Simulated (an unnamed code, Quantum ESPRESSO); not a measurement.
# CsH (Pm-3m): potentials for phonons

Wanted: the same phonon run on CsH (Pm-3m) at several levels.

Calculated with Quantum ESPRESSO 7.5; DFT LDA, scalar-relativistic, plane waves, PseudoDojo norm-conserving pseudopotentials.

**1. The structure**

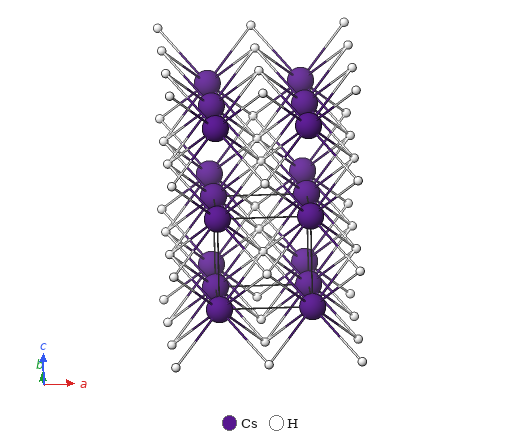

The starting structure, seen slightly off an axis (caesium purple, hydrogen white). 1×2×2 cells are drawn. Some periodic images of atoms are drawn too.

As a file:

```cif
data_structure
_symmetry_space_group_name_H-M 'P 1'
_symmetry_Int_Tables_number 1
_cell_length_a 3.8184
_cell_length_b 3.8184
_cell_length_c 3.8184
_cell_angle_alpha 90.000
_cell_angle_beta 90.000
_cell_angle_gamma 90.000
_cell_volume 55.67
loop_
_atom_site_label
_atom_site_type_symbol
_atom_site_fract_x
_atom_site_fract_y
_atom_site_fract_z
_atom_site_occupancy
Cs1 Cs 0.00000 0.00000 0.00000 1
H2 H 0.50000 0.50000 0.50000 1
```

**2. A probe with smearing**

A cheap run with smearing and empty bands tells whether the crystal has a gap, which decides between fixed occupations and smearing later on.

The input, probe.in:

```
 &control
    calculation='scf',
    prefix='x',
    outdir='./tmp',
    pseudo_dir='./pseudo',
    tprnfor=.true.,
    tstress=.true.,
    verbosity='high',
 /
 &system
    ibrav=0,
    nat=2,
    ntyp=2,
    ecutwfc=74.0,
    occupations='smearing',
    smearing='gaussian',
    degauss=0.01,
 /
 &electrons
    conv_thr=1.0d-07,
    mixing_beta=0.7,
    electron_maxstep=100,
 /
ATOMIC_SPECIES
 Cs    132.9055  Cs.upf
 H       1.0080  H.upf
CELL_PARAMETERS angstrom
     3.818408540    0.000000000    0.000000000
     0.000000000    3.818408540    0.000000000
     0.000000000    0.000000000    3.818408540
ATOMIC_POSITIONS crystal
 Cs     0.000000000   0.000000000   0.000000000
 H      0.500000000   0.500000000   0.500000000
K_POINTS automatic
 6 6 6 0 0 0
```

Run with:

```
$ OMP_NUM_THREADS=1 mpirun -n 4 pw.x -nk 4 -in probe.in > probe.out
```

Log:

```text
[banners, grids, parts of the stress and lines that vanish by symmetry left out]
Program PWSCF v.7.5
     Message from routine setup:
     using ibrav=0 with symmetry is DISCOURAGED, use correct ibrav instead
[...]
kinetic-energy cutoff     =      74.0000  Ry
     charge density cutoff     =     296.0000  Ry
     scf convergence threshold =      1.0E-07
[...]
Exchange-correlation= SLA  PW   NOGX NOGC
                           (   1   4   0   0   0   0   0)
[...]
48 Sym. Ops., with inversion, found
[...]
(     0          1          0      )
                  (     0          0          1      )
[...]
(  0.0000000  1.0000000  0.0000000 )
                  (  0.0000000  0.0000000  1.0000000 )
[...]
(     0         -1          0      )
                  (     0          0          1      )
[...]
(  0.0000000 -1.0000000  0.0000000 )
[...]
(     0          0          1      )
                  (     1          0          0      )
[...]
( -1.0000000  0.0000000  0.0000000 )
                  (  0.0000000  1.0000000  0.0000000 )
[...]
number of k points=    20  Gaussian smearing, width (Ry)=  0.0100
[...]
End of self-consistent calculation
[...]
the Fermi energy is     5.2995 ev
!    total energy              =     -48.05510834 Ry
[...]
convergence has been achieved in   6 iterations
[...]
atom    1 type  1   force =     0.00000000    0.00000000    0.00000000
     atom    2 type  2   force =     0.00000000    0.00000000    0.00000000
[...]
Total force =     0.000000     Total SCF correction =     0.000000
[...]
total   stress  (Ry/bohr**3)                   (kbar)     P=      -19.53
[...]
XML data file, charge density, pseudopotentials, collected wavefunctions

   JOB DONE.
```

Wall time 17 s (4 MPI ranks of Arm Neoverse N1, shared host).

Read from the output:

* volume per atom: 27.84 Å³
* pressure: -1.953 GPa
* gap on the k-mesh: 2.298 eV

A gap of 2.3 eV opens on this mesh, so the crystal is taken as an insulator; the start stands at -2.0 GPa.

**3. Relaxing the cell and atoms**

Frequencies change by per cents with a per cent of volume, so the structure is first brought to rest at this level of theory.

The input, relax.in:

```
 &control
    calculation='vc-relax',
    prefix='x',
    outdir='./tmp',
    pseudo_dir='./pseudo',
    tprnfor=.true.,
    tstress=.true.,
    forc_conv_thr=2.0d-05,
    etot_conv_thr=1.0d-07,
    nstep=40,
 /
 &system
    ibrav=0,
    nat=2,
    ntyp=2,
    ecutwfc=74.0,
    occupations='fixed',
    nbnd=7,
 /
 &electrons
    conv_thr=1.0d-11,
    mixing_beta=0.7,
    electron_maxstep=100,
 /
 &ions
 /
 &cell
    press_conv_thr=0.1,
 /
ATOMIC_SPECIES
 Cs    132.9055  Cs.upf
 H       1.0080  H.upf
CELL_PARAMETERS angstrom
     3.818408540    0.000000000    0.000000000
     0.000000000    3.818408540    0.000000000
     0.000000000    0.000000000    3.818408540
ATOMIC_POSITIONS crystal
 Cs     0.000000000   0.000000000   0.000000000
 H      0.500000000   0.500000000   0.500000000
K_POINTS automatic
 6 6 6 0 0 0
```

Run with:

```
$ OMP_NUM_THREADS=1 mpirun -n 4 pw.x -nk 4 -in relax.in > relax.out
```

Log:

```text
[banners, grids, parts of the stress and lines that vanish by symmetry left out]
[banner, memory and clock lines left out]
Program PWSCF v.7.5

[...]
kinetic-energy cutoff     =      74.0000  Ry
     charge density cutoff     =     296.0000  Ry
     scf convergence threshold =      1.0E-11
[...]
energy convergence thresh.=      1.0E-07
     force convergence thresh. =      2.0E-05
     press convergence thresh. =      1.0E-01
     Exchange-correlation= SLA  PW   NOGX NOGC
                           (   1   4   0   0   0   0   0)
[...]
48 Sym. Ops., with inversion, found
[...]
number of k points=    20
[...]
End of self-consistent calculation
[...]
highest occupied, lowest unoccupied level (ev):     4.2486    6.5462
!    total energy              =     -48.05510835 Ry
[...]
convergence has been achieved in  11 iterations
[...]
atom    1 type  1   force =     0.00000000    0.00000000    0.00000000
     atom    2 type  2   force =     0.00000000    0.00000000    0.00000000
     Total force =     0.000000     Total SCF correction =     0.000000
[...]
total   stress  (Ry/bohr**3)                   (kbar)     P=      -19.61
[...]
number of bfgs steps    =   0
[...]
CELL_PARAMETERS (angstrom)
[...]
ATOMIC_POSITIONS (crystal)
Cs               0.0000000000        0.0000000000        0.0000000000
H                0.5000000000        0.5000000000        0.5000000000
[...]
New effective cutoffs (rho, wfc):  297.69   74.49
[...]
End of self-consistent calculation
[...]
highest occupied, lowest unoccupied level (ev):     4.3215    6.6421
!    total energy              =     -48.05559584 Ry
[...]
convergence has been achieved in   5 iterations
[...]
atom    1 type  1   force =     0.00000000    0.00000000    0.00000000
     atom    2 type  2   force =     0.00000000    0.00000000    0.00000000
     Total force =     0.000000     Total SCF correction =     0.000000
[...]
total   stress  (Ry/bohr**3)                   (kbar)     P=      -18.70
[...]
number of bfgs steps    =   1
[...]
WARNING: bfgs curvature condition failed, Theta= 0.845
[...]
CELL_PARAMETERS (angstrom)
[...]
ATOMIC_POSITIONS (crystal)
Cs               0.0000000000        0.0000000000        0.0000000000
H                0.5000000000        0.5000000000        0.5000000000
[...]
New effective cutoffs (rho, wfc):  300.70   75.24
[...]
End of self-consistent calculation
[...]
highest occupied, lowest unoccupied level (ev):     4.4325    6.7887
!    total energy              =     -48.05627613 Ry
[...]
convergence has been achieved in   6 iterations
[...]
atom    1 type  1   force =     0.00000000    0.00000000    0.00000000
     atom    2 type  2   force =     0.00000000    0.00000000    0.00000000
     Total force =     0.000000     Total SCF correction =     0.000000
[...]
total   stress  (Ry/bohr**3)                   (kbar)     P=      -17.22
[...]
number of bfgs steps    =   2
[...]
CELL_PARAMETERS (angstrom)
[...]
ATOMIC_POSITIONS (crystal)
[...]
New effective cutoffs (rho, wfc):  305.30   76.39
[...]
End of self-consistent calculation
[...]
atom    1 type  1   force =     0.00000000    0.00000000    0.00000000
     atom    2 type  2   force =     0.00000000    0.00000000    0.00000000
     Total force =     0.000000     Total SCF correction =     0.000000
[...]
total   stress  (Ry/bohr**3)                   (kbar)     P=       -2.13
[...]
number of bfgs steps    =   5
[...]
New effective cutoffs (rho, wfc):  326.35   81.66
[...]
highest occupied, lowest unoccupied level (ev):     5.3932    7.8128
!    total energy              =     -48.05902524 Ry
[...]
convergence has been achieved in   6 iterations
[...]
atom    1 type  1   force =     0.00000000    0.00000000    0.00000000
     atom    2 type  2   force =     0.00000000    0.00000000    0.00000000
     Total force =     0.000000     Total SCF correction =     0.000000
[...]
total   stress  (Ry/bohr**3)                   (kbar)     P=        0.28
[...]
number of bfgs steps    =   6
[...]
New effective cutoffs (rho, wfc):  326.02   81.57
[...]
highest occupied, lowest unoccupied level (ev):     5.3807    7.8010
!    total energy              =     -48.05902570 Ry
[...]
convergence has been achieved in   5 iterations
[...]
atom    1 type  1   force =     0.00000000    0.00000000    0.00000000
     atom    2 type  2   force =     0.00000000    0.00000000    0.00000000
     Total force =     0.000000     Total SCF correction =     0.000000
[...]
total   stress  (Ry/bohr**3)                   (kbar)     P=       -0.01
[...]
number of bfgs steps    =   7
[...]
small trust_radius: resetting bfgs history
[...]
CELL_PARAMETERS (angstrom)
[...]
ATOMIC_POSITIONS (crystal)
[...]
New effective cutoffs (rho, wfc):  326.02   81.58
[...]
End of self-consistent calculation
[...]
highest occupied, lowest unoccupied level (ev):     5.3807    7.8010
!    total energy              =     -48.05902570 Ry
[...]
convergence has been achieved in   1 iterations
[...]
atom    1 type  1   force =     0.00000000    0.00000000    0.00000000
     atom    2 type  2   force =     0.00000000    0.00000000    0.00000000
     Total force =     0.000000     Total SCF correction =     0.000000
[...]
total   stress  (Ry/bohr**3)                   (kbar)     P=       -0.01
[...]
bfgs converged in   9 scf cycles and   8 bfgs steps
[...]
End of BFGS Geometry Optimization
     Final enthalpy           =     -48.0590257004 Ry
     File ./tmp/x.bfgs deleted, as requested
[...]
CELL_PARAMETERS (angstrom)
[...]
ATOMIC_POSITIONS (crystal)
Cs               0.0000000000        0.0000000000        0.0000000000
H                0.5000000000        0.5000000000        0.5000000000
[...]
Final scf calculation at the relaxed structure.
[...]
kinetic-energy cutoff     =      74.0000  Ry
     charge density cutoff     =     296.0000  Ry
     scf convergence threshold =      1.0E-13
[...]
press convergence thresh. =      1.0E-01
     Exchange-correlation= SLA  PW   NOGX NOGC
                           (   1   4   0   0   0   0   0)
[...]
48 Sym. Ops., with inversion, found
[...]
number of k points=    20
[...]
c_bands:  1 eigenvalues not converged
     c_bands:  1 eigenvalues not converged
     c_bands:  1 eigenvalues not converged
     c_bands:  1 eigenvalues not converged
[...]
End of self-consistent calculation
[...]
highest occupied, lowest unoccupied level (ev):     5.3807    7.8010
!    total energy              =     -48.05901598 Ry
[...]
convergence has been achieved in  12 iterations
[...]
atom    1 type  1   force =     0.00000000    0.00000000    0.00000000
     atom    2 type  2   force =     0.00000000    0.00000000    0.00000000
     Total force =     0.000000     Total SCF correction =     0.000000
[...]
total   stress  (Ry/bohr**3)                   (kbar)     P=       -0.06
[...]
XML data file, charge density, pseudopotentials, collected wavefunctions
```

Run time: 74 s. Hardware: 4 MPI ranks; 3.4 min of CPU time.

Step by step:

```
step  energy less that of the first step (eV)  largest force (eV/Å)  pressure (GPa)  volume (Å³)
   1                                   0.0000                0.0000           -1.96        55.67
   2                                  -0.0066                0.0000           -1.87        55.12
   3                                  -0.0159                0.0000           -1.72        54.29
   4                                  -0.0281                0.0000           -1.48        53.07
   5                                  -0.0423                0.0000           -1.04        51.27
   6                                  -0.0529                0.0000           -0.21        48.65
   7                                  -0.0533                0.0000            0.03        48.02
   8                                  -0.0533                0.0000            0.00        48.09
   9                                  -0.0533                0.0000            0.00        48.09
  10                                  -0.0532                0.0000           -0.01        48.09
```

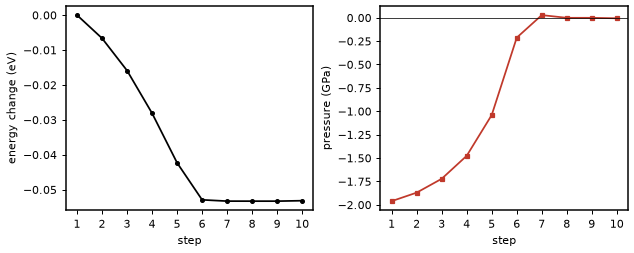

Energy and pressure along the relaxation.

```csv
"conventional cell, symmetrised",before,after,change
a (Å),3.818,3.637,-4.8 %
b (Å),3.818,3.637,-4.8 %
c (Å),3.818,3.637,-4.8 %
volume (Å³/atom),27.84,24.05,-13.6 %
```

The relaxed structure:

```
Cs H
1.0
     3.63655    0.00000    0.00000
     0.00000    3.63655    0.00000
     0.00000    0.00000    3.63655
Cs H
1 1
Direct
  0.00000 0.00000 0.00000
  0.50000 0.50000 0.50000
```

The last row of the table of steps is pw.x's closing run on a basis chosen anew for the final cell, so its energy can jump.

Read from the output:

```yaml
volume_per_atom: 24.05 Å³
pressure: -0.006000 GPa
gap_on_the_k_mesh: 2.420 eV
```

The volume changes by -13.6 % from the cell with which this run began.

**4. Ground state**

Perturbation theory inherits every error of the wavefunctions, so the threshold is set near the limit of the arithmetic. With a gap, occupations are fixed, which also allows the response to an electric field.

The input, scf.in:

```
 &control
    calculation='scf',
    prefix='x',
    outdir='./tmp',
    pseudo_dir='./pseudo',
    tprnfor=.true.,
    tstress=.true.,
 /
 &system
    ibrav=0,
    nat=2,
    ntyp=2,
    ecutwfc=74.0,
    occupations='fixed',
    nbnd=7,
 /
 &electrons
    conv_thr=1.0d-12,
    mixing_beta=0.7,
    electron_maxstep=100,
 /
ATOMIC_SPECIES
 Cs    132.9055  Cs.upf
 H       1.0080  H.upf
CELL_PARAMETERS angstrom
     3.636554819    0.000000000    0.000000000
     0.000000000    3.636554819    0.000000000
     0.000000000    0.000000000    3.636554819
ATOMIC_POSITIONS crystal
 Cs     0.000000000   0.000000000   0.000000000
 H      0.500000000   0.500000000   0.500000000
K_POINTS automatic
 6 6 6 0 0 0
```

Run with:

```
$ OMP_NUM_THREADS=1 mpirun -n 4 pw.x -nk 4 -in scf.in > scf.out
```

Log:

```text
[banners, grids, parts of the stress and lines that vanish by symmetry left out]
[banner, memory and clock lines left out]
Program PWSCF v.7.5

[...]
kinetic-energy cutoff     =      74.0000  Ry
     charge density cutoff     =     296.0000  Ry
     scf convergence threshold =      1.0E-12
[...]
Exchange-correlation= SLA  PW   NOGX NOGC
                           (   1   4   0   0   0   0   0)
[...]
48 Sym. Ops., with inversion, found
[...]
number of k points=    20
[...]
End of self-consistent calculation
[...]
highest occupied, lowest unoccupied level (ev):     5.3807    7.8010
!    total energy              =     -48.05901598 Ry
[...]
convergence has been achieved in  10 iterations
[...]
atom    1 type  1   force =     0.00000000    0.00000000    0.00000000
     atom    2 type  2   force =     0.00000000    0.00000000    0.00000000
     Total force =     0.000000     Total SCF correction =     0.000000
[...]
total   stress  (Ry/bohr**3)                   (kbar)     P=       -0.06
[...]
XML data file, charge density, pseudopotentials, collected wavefunctions
```

Elapsed: 17 s, on 4 MPI ranks; 32 s of CPU time.

The cell stands at -0.0060 GPa, close enough for phonons.

(Continued in part 2 of 3.)

[Host names and launcher messages were left out of these logs when they were recorded.]

[Logs are printed without paths, hosts, clocks, repeated set-up lines and the standing remarks that a program may print on its own settings, such as how far it seeks lower states.]

[Hosts, paths, dates, database ids (printed as entryN), source tags and the programs' standing remarks are cut or masked in the printed files.]
